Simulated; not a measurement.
# Ir2Pd: a trial structure relaxed, part 2 of 3

Aim: relax a trial structure of Ir2Pd and see where it ends.

DFT PBE, scalar-relativistic, plane waves, PAW. Earlier steps stand in the parts before.

### 3 A loose first relaxation

Input file input.yaml:

```yaml
crystal:
  lattice:
    - [0.0, 2.75473063, 2.75473063]
    - [2.75473063, 0.0, 2.75473063]
    - [2.75473063, 2.75473063, 0.0]
  atoms:
    - { symbol: Pd, position: [0.0, 0.0, 0.0] }
    - { symbol: Ir, position: [0.25, 0.25, 0.25] }
    - { symbol: Ir, position: [0.75, 0.75, 0.75] }
basis:
  ecutwfc: 420
kpoints:
  mp_grid: { grid: [6, 6, 6] }
hamiltonian:
  xc: pbe
scf:
  occupations: { method: gaussian, width: 0.1 }
  lower_state_search: "off"
output:
  forces: true
  stress: true
  eigenvalues: true
relax:
  adjacent_minimum: "off"
  f_tol: 0.04
  max_steps: 70
  cell: { stress_tol: 0.4 }
```

The run is started by

```sh
$ dft run input.yaml --threads 1 --pin off --max-ram 2048MiB --backend cpu --events-out ev --progress --plain --runs-dir out
```

The log of the run:

```text
Warning: RAYON_NUM_THREADS=1 ignored (pool sized by the plan → 1); use --threads N
Engine: dft, aarch64-unknown-linux-gnu
[... 4 set-up lines as earlier in the session ...]
  parameter kappa = 0.804
  parameter beta = 0.06672455060314922
  exchange = pbe_x(kappa = kappa, mu = beta*pi^2/3)
  correlation = pbe_c(beta = beta)
Crystal: 3 atoms, lattice volume = 41.809 Å³
Basis set: ecut = 420 eV, 869 PW (Γ), exchange–correlation on 54×54×54 points (8 copies of the dense FFT grid, shifted against one another)
Bands: 32, of which v1, the nominal top of the filled ones, is band 26 counted from 1 (25 counted from 0)
[... 2 set-up lines as earlier in the session ...]
k-points: 16 of 216
Non-local potential: Pd, projectors of the file, l = 0: 2, l = 1: 2, l = 2: 2, l = 3: 1
Non-local potential: Ir, projectors of the file, l = 0: 3, l = 1: 2, l = 2: 2, l = 3: 1
PAW form: soft (Blöchl's): semilocal exchange-correlation on the pseudo side does not see the compensation charge
PAW one-centre angular grid: Pd, 590 points (default); XC on 64 Gauss nodes
PAW one-centre angular grid: Ir, 590 points (default); XC on 64 Gauss nodes
Initial density: superposition of atomic densities (neutral atoms: chi_scale 0, normalization atom), corrected by the library's trained network
Initial wavefunctions: pseudopotential atomic-orbital guess
Functional: x = pbe(κ = 0.804, μ = 0.2195149727645171), c = pbe(β = 0.06672455060314922)
SCF iter   1: F=—  HF=-30838.820085 eV  |F-HF|=—  |Δ(HF+E_count)|=         —  Δρ=1.40e-2  dr2=3.66e-2  ethr=1.77e-3  ⟨swp⟩=5.9  Hψ=2047  notcnv=0
preconditioner: auto → none  [insulator: Δε(μ)=0.193 eV  Ē_g=8.985 eV  σ=0.100 eV  W_gap=0.51  n_scr=14 (ndim 8)  ℏωp=30.4 eV  f_vac=0.006  D(μ)=3.45/eV (n_scr^D=50)  ε∞_Penn≈12.4]
SCF iter   2: F=—  HF=-30838.815570 eV  |F-HF|=—  |Δ(HF+E_count)|=   4.51e-3  Δρ=6.43e-3  dr2=6.05e-3  ethr=7.04e-5  ⟨swp⟩=1.2  Hψ=647  notcnv=0
SCF iter   3: F=—  HF=-30838.814804 eV  |F-HF|=—  |Δ(HF+E_count)|=   7.66e-4  Δρ=4.87e-4  dr2=4.99e-5  ethr=1.16e-5  ⟨swp⟩=2.2  Hψ=643  notcnv=0
SCF iter   4: F=—  HF=-30838.814819 eV  |F-HF|=—  |Δ(HF+E_count)|=   1.43e-5  Δρ=8.33e-5  dr2=1.63e-6  ethr=9.60e-8  ⟨swp⟩=2.1  Hψ=740  notcnv=0
SCF iter   5: F=—  HF=-30838.814819 eV  |F-HF|=—  |Δ(HF+E_count)|=   7.07e-7  Δρ=2.03e-5  dr2=1.10e-7  ethr=3.14e-9  ⟨swp⟩=2.0  Hψ=773  notcnv=0
SCF iter   6: F=-30838.814819 eV  HF=-30838.814819 eV  |F-HF|=3.89e-10  |Δ(HF+E_count)|=   3.47e-8  Δρ=3.18e-6  dr2=1.74e-9  ethr=1.92e-10  ⟨swp⟩=7.7  Hψ=1911  notcnv=0
SCF 1 converged in 6 iterations: F = -30838.814819 eV  dr2 = 1.74e-9
relax step   1: F+E_penalty+E_count = -30838.81481942 eV  Δ(F+E_penalty+E_count) = +0.000e0 eV  max|allowed force component| = 6.168e-17 eV/Å  Δτ_max = 0.0000 Å  P = +77.464 GPa  Ω = 41.809 Å³  (6 SCF iters, dr2 threshold 1.00e-7 eV, accepted)
Crystal: 3 atoms, lattice volume = 48.226 Å³
Basis set: ecut = 420 eV, 941 PW (Γ), exchange–correlation on 54×54×54 points (8 copies of the dense FFT grid, shifted against one another)
Initial density: handed on by an earlier stage of this run
Initial wavefunctions: those handed on with the density
iter 1 solved again at ethr=1.11e-3 eV; its pass at ethr=3.10e-3 eV (dr2=5.78e-1 eV) is discarded
SCF iter   1: F=—  HF=-30840.652493 eV  |F-HF|=—  |Δ(HF+E_count)|=         —  Δρ=2.64e-2  dr2=5.78e-1  ethr=1.11e-3  ⟨swp⟩=1.0  Hψ=2374  notcnv=0
preconditioner: auto → LDOS  [metal: Δε(μ)=0.032 eV  Ē_g=7.748 eV  σ=0.100 eV  W_gap=0.18  n_scr=14 (ndim 8)  ℏωp=28.3 eV  f_vac=0.015  D(μ)=4.86/eV (n_scr^D=58)  β→1.0]
SCF iter   2: F=—  HF=-30840.580089 eV  |F-HF|=—  |Δ(HF+E_count)|=   7.24e-2  Δρ=1.35e-2  dr2=1.32e-1  ethr=1.11e-3  ⟨swp⟩=1.6  Hψ=525  notcnv=0
SCF iter   3: F=—  HF=-30840.563766 eV  |F-HF|=—  |Δ(HF+E_count)|=   1.63e-2  Δρ=2.65e-3  dr2=3.20e-3  ethr=2.55e-4  ⟨swp⟩=2.3  Hψ=731  notcnv=0  defer=3
SCF iter   4: F=—  HF=-30840.562877 eV  |F-HF|=—  |Δ(HF+E_count)|=   8.89e-4  Δρ=1.47e-3  dr2=8.56e-4  ethr=6.16e-6  ⟨swp⟩=2.0  Hψ=978  notcnv=0  defer=3
SCF iter   5: F=—  HF=-30840.562657 eV  |F-HF|=—  |Δ(HF+E_count)|=   2.20e-4  Δρ=1.54e-4  dr2=1.39e-5  ethr=1.65e-6  ⟨swp⟩=2.1  Hψ=761  notcnv=0  defer=3
SCF iter   6: F=—  HF=-30840.562663 eV  |F-HF|=—  |Δ(HF+E_count)|=   5.70e-6  Δρ=2.35e-5  dr2=1.67e-7  ethr=5.77e-10  ⟨swp⟩=6.0  Hψ=2484  notcnv=0
SCF iter   7: F=-30840.562663 eV  HF=-30840.562663 eV  |F-HF|=8.73e-10  |Δ(HF+E_count)|=   1.39e-7  Δρ=3.78e-6  dr2=5.84e-9  ethr=3.21e-10  ⟨swp⟩=2.0  Hψ=1695  notcnv=0
SCF 2 converged in 7 iterations: F = -30840.562663 eV  dr2 = 5.84e-9
relax step   2: F+E_penalty+E_count = -30840.56266322 eV  Δ(F+E_penalty+E_count) = -1.748e0 eV  max|allowed force component| = 1.049e-16 eV/Å  Δτ_max = 0.0000 Å  P = +17.527 GPa  Ω = 48.226 Å³  energy of the carried Pulay correction = -4.173e-3 eV  (7 SCF iters, dr2 threshold 3.00e-7 eV, accepted)
Crystal: 3 atoms, lattice volume = 50.489 Å³
Basis set: ecut = 420 eV, 965 PW (Γ), exchange–correlation on 54×54×54 points (8 copies of the dense FFT grid, shifted against one another)
iter 1 solved again at ethr=1.33e-4 eV; its pass at ethr=3.10e-3 eV (dr2=6.94e-2 eV) is discarded
SCF iter   1: F=—  HF=-30840.727160 eV  |F-HF|=—  |Δ(HF+E_count)|=         —  Δρ=9.04e-3  dr2=6.93e-2  ethr=1.33e-4  ⟨swp⟩=1.1  Hψ=2284  notcnv=0
preconditioner: auto → LDOS  [metal: Δε(μ)=0.077 eV  Ē_g=7.294 eV  σ=0.100 eV  W_gap=0.39  n_scr=14 (ndim 8)  ℏωp=27.7 eV  f_vac=0.019  D(μ)=5.28/eV (n_scr^D=64)  β→1.0]
SCF iter   2: F=—  HF=-30840.719255 eV  |F-HF|=—  |Δ(HF+E_count)|=   7.91e-3  Δρ=4.64e-3  dr2=1.83e-2  ethr=1.33e-4  ⟨swp⟩=1.0  Hψ=512  notcnv=0
SCF iter   3: F=—  HF=-30840.717178 eV  |F-HF|=—  |Δ(HF+E_count)|=   2.08e-3  Δρ=1.63e-3  dr2=1.30e-3  ethr=3.52e-5  ⟨swp⟩=1.8  Hψ=612  notcnv=0
SCF iter   4: F=—  HF=-30840.716891 eV  |F-HF|=—  |Δ(HF+E_count)|=   2.86e-4  Δρ=3.97e-4  dr2=8.47e-5  ethr=2.50e-6  ⟨swp⟩=2.9  Hψ=904  notcnv=0
SCF iter   5: F=—  HF=-30840.716869 eV  |F-HF|=—  |Δ(HF+E_count)|=   2.19e-5  Δρ=7.82e-5  dr2=3.48e-6  ethr=1.63e-7  ⟨swp⟩=2.1  Hψ=738  notcnv=0
SCF iter   6: F=-30840.716869 eV  HF=-30840.716869 eV  |F-HF|=3.24e-8  |Δ(HF+E_count)|=   1.17e-7  Δρ=1.06e-5  dr2=5.03e-8  ethr=5.77e-10  ⟨swp⟩=5.6  Hψ=1963  notcnv=0
SCF 3 converged in 6 iterations: F = -30840.716869 eV  dr2 = 5.03e-8
relax step   3: F+E_penalty+E_count = -30840.71686932 eV  Δ(F+E_penalty+E_count) = -1.542e-1 eV  max|allowed force component| = 1.449e-16 eV/Å  Δτ_max = 0.0000 Å  P = +5.030 GPa  Ω = 50.489 Å³  energy of the carried Pulay correction = -5.506e-3 eV  (6 SCF iters, dr2 threshold 3.00e-7 eV, accepted)
Crystal: 3 atoms, lattice volume = 51.461 Å³
iter 1 solved again at ethr=2.40e-5 eV; its pass at ethr=3.10e-3 eV (dr2=1.25e-2 eV) is discarded
SCF iter   1: F=—  HF=-30840.734877 eV  |F-HF|=—  |Δ(HF+E_count)|=         —  Δρ=3.84e-3  dr2=1.26e-2  ethr=2.40e-5  ⟨swp⟩=1.0  Hψ=2236  notcnv=0
preconditioner: auto → LDOS  [metal: Δε(μ)=0.070 eV  Ē_g=7.126 eV  σ=0.100 eV  W_gap=0.37  n_scr=14 (ndim 8)  ℏωp=27.4 eV  f_vac=0.019  D(μ)=5.48/eV (n_scr^D=64)  β→1.0]
SCF iter   2: F=—  HF=-30840.733479 eV  |F-HF|=—  |Δ(HF+E_count)|=   1.40e-3  Δρ=1.99e-3  dr2=3.51e-3  ethr=2.40e-5  ⟨swp⟩=1.0  Hψ=512  notcnv=0
SCF iter   3: F=—  HF=-30840.733115 eV  |F-HF|=—  |Δ(HF+E_count)|=   3.64e-4  Δρ=8.48e-4  dr2=3.60e-4  ethr=6.76e-6  ⟨swp⟩=2.0  Hψ=635  notcnv=0
SCF iter   4: F=—  HF=-30840.733031 eV  |F-HF|=—  |Δ(HF+E_count)|=   8.37e-5  Δρ=1.66e-4  dr2=1.58e-5  ethr=6.92e-7  ⟨swp⟩=2.1  Hψ=757  notcnv=0
SCF iter   5: F=—  HF=-30840.733017 eV  |F-HF|=—  |Δ(HF+E_count)|=   1.47e-5  Δρ=3.21e-5  dr2=6.14e-7  ethr=3.03e-8  ⟨swp⟩=2.0  Hψ=728  notcnv=0
SCF iter   6: F=-30840.733017 eV  HF=-30840.733017 eV  |F-HF|=6.50e-9  |Δ(HF+E_count)|=   1.22e-8  Δρ=4.62e-6  dr2=9.17e-9  ethr=5.77e-10  ⟨swp⟩=4.8  Hψ=1822  notcnv=0
SCF 4 converged in 6 iterations: F = -30840.733017 eV  dr2 = 9.17e-9
relax step   4: F+E_penalty+E_count = -30840.73301654 eV  Δ(F+E_penalty+E_count) = -1.615e-2 eV  max|allowed force component| = 1.789e-16 eV/Å  Δτ_max = 0.0000 Å  P = +0.556 GPa  Ω = 51.461 Å³  energy of the carried Pulay correction = -6.059e-3 eV  (6 SCF iters, dr2 threshold 3.00e-7 eV, accepted)
Crystal: 3 atoms, lattice volume = 51.588 Å³
iter 1 solved again at ethr=3.77e-7 eV; its pass at ethr=3.10e-3 eV (dr2=1.96e-4 eV) is discarded
SCF iter   1: F=—  HF=-30840.733208 eV  |F-HF|=—  |Δ(HF+E_count)|=         —  Δρ=5.02e-4  dr2=2.16e-4  ethr=3.77e-7  ⟨swp⟩=2.8  Hψ=2217  notcnv=0
preconditioner: auto → LDOS  [metal: Δε(μ)=0.060 eV  Ē_g=7.097 eV  σ=0.100 eV  W_gap=0.32  n_scr=14 (ndim 8)  ℏωp=27.4 eV  f_vac=0.019  D(μ)=5.45/eV (n_scr^D=64)  β→1.0]
SCF iter   2: F=—  HF=-30840.733175 eV  |F-HF|=—  |Δ(HF+E_count)|=   3.32e-5  Δρ=2.59e-4  dr2=5.98e-5  ethr=3.77e-7  ⟨swp⟩=1.0  Hψ=512  notcnv=0
SCF iter   3: F=—  HF=-30840.733169 eV  |F-HF|=—  |Δ(HF+E_count)|=   6.02e-6  Δρ=1.24e-4  dr2=7.67e-6  ethr=1.15e-7  ⟨swp⟩=2.4  Hψ=681  notcnv=0
SCF iter   4: F=-30840.733167 eV  HF=-30840.733167 eV  |F-HF|=1.93e-7  |Δ(HF+E_count)|=   1.72e-6  Δρ=2.13e-5  dr2=2.72e-7  ethr=5.77e-10  ⟨swp⟩=3.2  Hψ=2125  notcnv=0
SCF 5 converged in 4 iterations: F = -30840.733167 eV  dr2 = 2.72e-7
relax step   5: F+E_penalty+E_count = -30840.73316671 eV  Δ(F+E_penalty+E_count) = -1.502e-4 eV  max|allowed force component| = 1.295e-16 eV/Å  Δτ_max = 0.0000 Å  P = +0.003 GPa  Ω = 51.588 Å³  energy of the carried Pulay correction = -6.131e-3 eV  (4 SCF iters, dr2 threshold 3.00e-7 eV, accepted)
Basis set: ecut = 420 eV, 965 PW (Γ), exchange–correlation on 60×60×60 points (8 copies of the dense FFT grid, shifted against one another)
Initial wavefunctions: pseudopotential atomic-orbital guess (no wavefunctions were taken with the density)
iter 1 solved again at ethr=8.06e-8 eV; its pass at ethr=3.10e-3 eV (dr2=4.19e-5 eV) is discarded
SCF iter   1: F=—  HF=-30840.740365 eV  |F-HF|=—  |Δ(HF+E_count)|=         —  Δρ=1.15e-3  dr2=3.00e-5  ethr=8.06e-8  ⟨swp⟩=3.8  Hψ=3315  notcnv=0
preconditioner: auto → LDOS  [metal: Δε(μ)=0.059 eV  Ē_g=7.095 eV  σ=0.100 eV  W_gap=0.32  n_scr=14 (ndim 8)  ℏωp=27.4 eV  f_vac=0.020  D(μ)=5.44/eV (n_scr^D=64)  β→1.0]
SCF iter   2: F=—  HF=-30840.742392 eV  |F-HF|=—  |Δ(HF+E_count)|=   2.03e-3  Δρ=1.49e-4  dr2=9.48e-6  ethr=5.77e-8  ⟨swp⟩=2.0  Hψ=897  notcnv=0
SCF iter   3: F=—  HF=-30840.742395 eV  |F-HF|=—  |Δ(HF+E_count)|=   3.10e-6  Δρ=5.32e-5  dr2=1.36e-6  ethr=1.82e-8  ⟨swp⟩=2.0  Hψ=896  notcnv=0
SCF iter   4: F=—  HF=-30840.742387 eV  |F-HF|=—  |Δ(HF+E_count)|=   8.04e-6  Δρ=1.58e-5  dr2=2.34e-7  ethr=2.61e-9  ⟨swp⟩=2.2  Hψ=793  notcnv=0
SCF iter   5: F=—  HF=-30840.742387 eV  |F-HF|=—  |Δ(HF+E_count)|=   1.12e-8  Δρ=7.01e-6  dr2=3.40e-8  ethr=4.50e-10  ⟨swp⟩=1.0  Hψ=512  notcnv=0
SCF iter   6: F=-30840.742387 eV  HF=-30840.742387 eV  |F-HF|=2.15e-10  |Δ(HF+E_count)|=   4.42e-9  Δρ=7.66e-7  dr2=3.92e-10  ethr=3.69e-12  ⟨swp⟩=3.4  Hψ=1916  notcnv=0
SCF 6 converged in 6 iterations: F = -30840.742387 eV  dr2 = 3.92e-10
relax step   6: F+E_penalty+E_count = -30840.74238702 eV  Δ(F+E_penalty+E_count) = -9.220e-3 eV  max|allowed force component| = 1.049e-16 eV/Å  Δτ_max = 0.0000 Å  P = +0.401 GPa  Ω = 51.588 Å³  stress off target by 4.01e-1 GPa  SCF on the basis re-selected at this cell (its energy is not comparable with the rows above)  (6 SCF iters)
basis re-selected at this cell: Δ(F+E_penalty+E_count) = -9.220e-3 eV, ΔP = +0.398 GPa vs the last step (what re-selecting the basis moved, of the pressure what is left beyond the Pulay correction that the steps carried, after the strain that the cell walked since its last selection, with what the two solves' SCF thresholds leave and, on support functions, any second-order correction that the steps lacked; it is no measure of the basis error at this ecutwfc). The dense FFT grid was sized anew with the basis: this SCF ran on 30×30×30 points, the steps before it on 27×27×27, so part of this shift can come from that change (see relax.cell in the input reference). This SCF's stress stands 4.01e-1 GPa from its target on what of the cell is left free (relax.cell.stress_tol is 4.00e-1 GPa) and its largest allowed force component is 1.05e-16 eV/Å (relax.f_tol is 4.00e-2 eV/Å): not within both, so this SCF does not close the relaxation
Crystal: 3 atoms, lattice volume = 51.681 Å³
iter 1 solved again at ethr=1.97e-7 eV; its pass at ethr=3.10e-3 eV (dr2=1.02e-4 eV) is discarded
SCF iter   1: F=—  HF=-30840.742484 eV  |F-HF|=—  |Δ(HF+E_count)|=         —  Δρ=3.64e-4  dr2=1.14e-4  ethr=1.97e-7  ⟨swp⟩=2.7  Hψ=2218  notcnv=0
preconditioner: auto → LDOS  [metal: Δε(μ)=0.059 eV  Ē_g=7.082 eV  σ=0.100 eV  W_gap=0.31  n_scr=14 (ndim 8)  ℏωp=27.3 eV  f_vac=0.021  D(μ)=5.47/eV (n_scr^D=64)  β→1.0]
SCF iter   2: F=—  HF=-30840.742471 eV  |F-HF|=—  |Δ(HF+E_count)|=   1.28e-5  Δρ=1.88e-4  dr2=3.16e-5  ethr=1.97e-7  ⟨swp⟩=1.0  Hψ=512  notcnv=0
SCF iter   3: F=—  HF=-30840.742468 eV  |F-HF|=—  |Δ(HF+E_count)|=   3.07e-6  Δρ=9.35e-5  dr2=4.33e-6  ethr=6.07e-8  ⟨swp⟩=2.6  Hψ=679  notcnv=0
SCF iter   4: F=-30840.742467 eV  HF=-30840.742467 eV  |F-HF|=8.74e-8  |Δ(HF+E_count)|=   9.94e-7  Δρ=1.43e-5  dr2=1.30e-7  ethr=5.77e-10  ⟨swp⟩=3.0  Hψ=2109  notcnv=0
SCF 7 converged in 4 iterations: F = -30840.742467 eV  dr2 = 1.30e-7
relax step   7: F+E_penalty+E_count = -30840.74246727 eV  Δ(F+E_penalty+E_count) = -8.025e-5 eV  max|allowed force component| = 1.974e-16 eV/Å  Δτ_max = 0.0000 Å  P = +0.021 GPa  Ω = 51.681 Å³  energy of the carried Pulay correction = -4.170e-5 eV  (4 SCF iters, dr2 threshold 3.00e-7 eV, accepted)
iter 1 solved again at ethr=3.88e-8 eV; its pass at ethr=3.10e-3 eV (dr2=2.02e-5 eV) is discarded
SCF iter   1: F=—  HF=-30840.742504 eV  |F-HF|=—  |Δ(HF+E_count)|=         —  Δρ=1.51e-5  dr2=1.35e-7  ethr=3.88e-8  ⟨swp⟩=4.1  Hψ=3399  notcnv=0
preconditioner: auto → LDOS  [metal: Δε(μ)=0.058 eV  Ē_g=7.081 eV  σ=0.100 eV  W_gap=0.31  n_scr=14 (ndim 8)  ℏωp=27.3 eV  f_vac=0.021  D(μ)=5.46/eV (n_scr^D=64)  β→1.0]
SCF iter   2: F=—  HF=-30840.742493 eV  |F-HF|=—  |Δ(HF+E_count)|=   1.05e-5  Δρ=1.48e-5  dr2=1.04e-7  ethr=2.60e-10  ⟨swp⟩=2.0  Hψ=903  notcnv=0
SCF iter   3: F=—  HF=-30840.742493 eV  |F-HF|=—  |Δ(HF+E_count)|=   2.15e-8  Δρ=5.06e-6  dr2=2.32e-8  ethr=2.00e-10  ⟨swp⟩=2.0  Hψ=713  notcnv=0
SCF iter   4: F=-30840.742493 eV  HF=-30840.742493 eV  |F-HF|=4.80e-10  |Δ(HF+E_count)|=   2.47e-9  Δρ=9.13e-7  dr2=5.73e-10  ethr=3.69e-12  ⟨swp⟩=3.3  Hψ=1765  notcnv=0
SCF 8 converged in 4 iterations: F = -30840.742493 eV  dr2 = 5.73e-10
relax step   8: F+E_penalty+E_count = -30840.74249315 eV  Δ(F+E_penalty+E_count) = -2.588e-5 eV  max|allowed force component| = 2.035e-16 eV/Å  Δτ_max = 0.0000 Å  P = +0.019 GPa  Ω = 51.681 Å³  stress off target by 1.95e-2 GPa  SCF on the basis re-selected at this cell (its energy is not comparable with the rows above)  (4 SCF iters)
basis re-selected at this cell: Δ(F+E_penalty+E_count) = -2.588e-5 eV, ΔP = -0.002 GPa vs the last step (what re-selecting the basis moved, of the pressure what is left beyond the Pulay correction that the steps carried, after the strain that the cell walked since its last selection, with what the two solves' SCF thresholds leave and, on support functions, any second-order correction that the steps lacked; it is no measure of the basis error at this ecutwfc). This SCF's stress stands 1.95e-2 GPa from its target on what of the cell is left free (relax.cell.stress_tol is 4.00e-1 GPa) and its largest allowed force component is 2.04e-16 eV/Å (relax.f_tol is 4.00e-2 eV/Å): within both
SCF converged after 4 iterations
Free energy (F): -30840.742493 eV
Harris-Foulkes:  -30840.742493 eV  (|F-HF|=4.80e-10)
Internal energy: -30840.715199 eV  (E = F + TS)
E sigma→0 (E₀):  -30840.728846 eV
Entropy (-TS):   -0.027294 eV (-9.098 meV/atom)
Fermi energy:    18.857829 eV
--- Per-component energies (eV) ---
  E_band       = -545.452767
  E_kinetic    = 1754.777387
  E_local      = -5061.911577  (includes V_loc(G=0)·N_el)
  E_nonlocal   = 362.752406
  E_hartree    = 1999.384390
  E_xc         = -701.774891
  E_vxc        = -807.945329  (∫ρ·V_xc dr)
  E_paw        = -22196.104465  (= ΣΔE_a)
  E_vpaw       = -791.893683  (= ΣTr[D̂ρ^β])
  E_aug_tail   = 0.000357  (compensation charges beyond the density's cutoff)
  E_ewald      = -6997.838806
  E_smearing   = -0.027294  (= −TS)
  E_closure    = 0.000000  (closes the sum)
  Σ components = -30840.742493   (vs F -30840.742493, Δ=0.00e0)
--- Forces (eV/Å), atoms counted from 1 ---
  atom   1  Pd    -0.00000000     0.00000000     0.00000000
  atom   2  Ir     0.00000000     0.00000000     0.00000000
  atom   3  Ir    -0.00000000    -0.00000000    -0.00000000
  max |Σ_I F_I| component: 5.55e-17 eV/Å
--- Stress (GPa, compression-positive) ---
        0.019460       0.000000      -0.000000
        0.000000       0.019460       0.000000
       -0.000000       0.000000       0.019460
  P = ⅓ Tr σ = 0.0195 GPa (0.195 kbar)
--- Band table (eV; the first three rows and the last of 16) ---
  k-point 0: bands = ["-73.1649", "-73.1452", "-66.6342", "-32.3683", "-32.3683", "-32.3683", "-30.0964", "-30.0964", "-30.0964", "-29.9381", "-29.9381", "-29.9381", "10.5106", "13.0214", "13.0214", "14.3034", "14.3034", "14.3034", "14.8745", "14.8745", "14.8745", "17.6965", "17.6965", "19.1153", "19.1153", "19.1153", "19.7995", "19.7995", "27.5199", "27.5199", "27.5199", "27.5754"]
  k-point 1: bands = ["-73.1635", "-73.1465", "-66.6344", "-32.3703", "-32.3703", "-32.3678", "-30.0851", "-30.0851", "-30.0792", "-29.9574", "-29.9474", "-29.9474", "10.9612", "13.2227", "13.2227", "13.9324", "14.1268", "14.1268", "15.1837", "15.1837", "15.2620", "17.6367", "17.6367", "18.4526", "18.7317", "18.7317", "19.6142", "19.6142", "24.3719", "27.5048", "27.5048", "28.0546"]
  k-point 2: bands = ["-73.1598", "-73.1500", "-66.6347", "-32.3743", "-32.3743", "-32.3663", "-30.0559", "-30.0559", "-30.0454", "-29.9957", "-29.9727", "-29.9727", "12.1260", "13.7315", "13.7315", "13.7895", "13.9155", "13.9155", "15.1770", "15.7223", "15.7223", "17.2913", "17.2913", "17.5075", "18.1351", "18.1351", "19.1597", "19.1597", "21.2837", "27.4859", "27.4859", "27.9431"]
  k-point 15: bands = ["-73.1564", "-73.1532", "-66.6351", "-32.3864", "-32.3772", "-32.3595", "-30.1213", "-30.0746", "-30.0388", "-29.9776", "-29.9428", "-29.9356", "12.7477", "13.0717", "13.4007", "13.9364", "14.4698", "14.8098", "15.3283", "15.5164", "16.2896", "17.2158", "17.3459", "17.9799", "18.2484", "18.9000", "19.5590", "19.7388", "20.4098", "21.0537", "21.2283", "28.0252"]
--- Relaxed structure (6 steps of the walk, 6 accepted, 2 SCFs on fresh bases) ---
  F+E_penalty+E_count = -30840.74249315 eV   max|allowed force component| = 2.035e-16 eV/Å   (the final SCF, on the basis selected at the relaxed cell)
  cell:  # Å, volume = 51.6812 Å³
    - [-2.6464088500678324e-33, 2.9564301478541135, 2.9564301478541135]
    - [2.9564301478541135, 1.2419969335009853e-33, 2.9564301478541135]
    - [2.9564301478541135, 2.9564301478541135, 2.1687177215011853e-33]
  atoms:
    - { symbol: Pd, position: [-4.099356964079692e-33, 2.5571168759866135e-33, 2.7574052349760458e-33] }
    - { symbol: Ir, position: [0.24999999999999997, 0.24999999999999997, 0.24999999999999997] }
    - { symbol: Ir, position: [0.7499999999999999, 0.7499999999999999, 0.7499999999999999] }
```

Run time: 12 s. Hardware: 1 thread of Arm Neoverse V1, shared host; peak memory 0.32 GiB.

Relaxation path:

```csv
step,E - E(step 1) (eV/cell),largest force component (eV/Å),pressure (GPa),volume (Å³)
1,0.0000,0.0000,77.46,41.81
2,-1.7478,0.0000,17.53,48.23
3,-1.9021,0.0000,5.03,50.49
4,-1.9182,0.0000,0.56,51.46
5,-1.9183,0.0000,0.00,51.59
6,-1.9276,0.0000,0.40,51.59
7,-1.9276,0.0000,0.02,51.68
8,-1.9277,0.0000,0.02,51.68
```

Step 1 is the start. Steps 6, 8 each repeat the geometry before them on a plane-wave basis chosen anew, so the energy can jump there without any move.

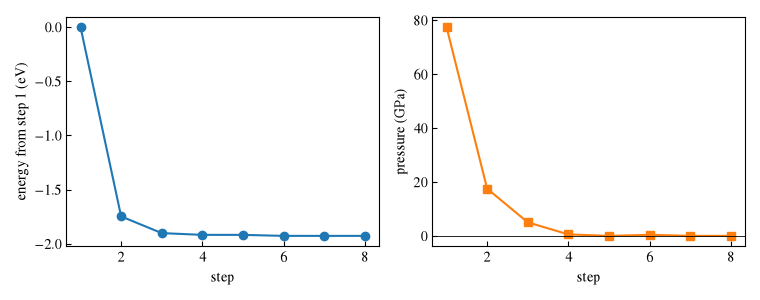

Energy and pressure along the relaxation.

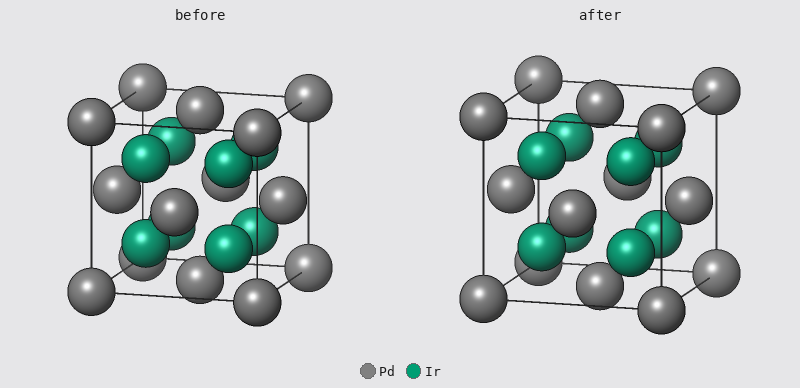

Before and after, at one scale.

Lengths and angles in the start's conventional setting:

|  | before | after | change |
| --- | --- | --- | --- |
| a (Å) | 5.509 | 5.913 | +7.3 % |
| b (Å) | 5.509 | 5.913 | +7.3 % |
| c (Å) | 5.509 | 5.913 | +7.3 % |
| volume (Å³/atom) | 13.94 | 17.23 | +23.6 % |
| shortest distance (Å) | 2.386 | 2.560 | +7.3 % |
| space group (0.01 Å) | Fm-3m | Fm-3m | same |

The run keeps the 48 symmetry operations of the start, so it could not have lowered the symmetry.

[end of part 2 of 3]
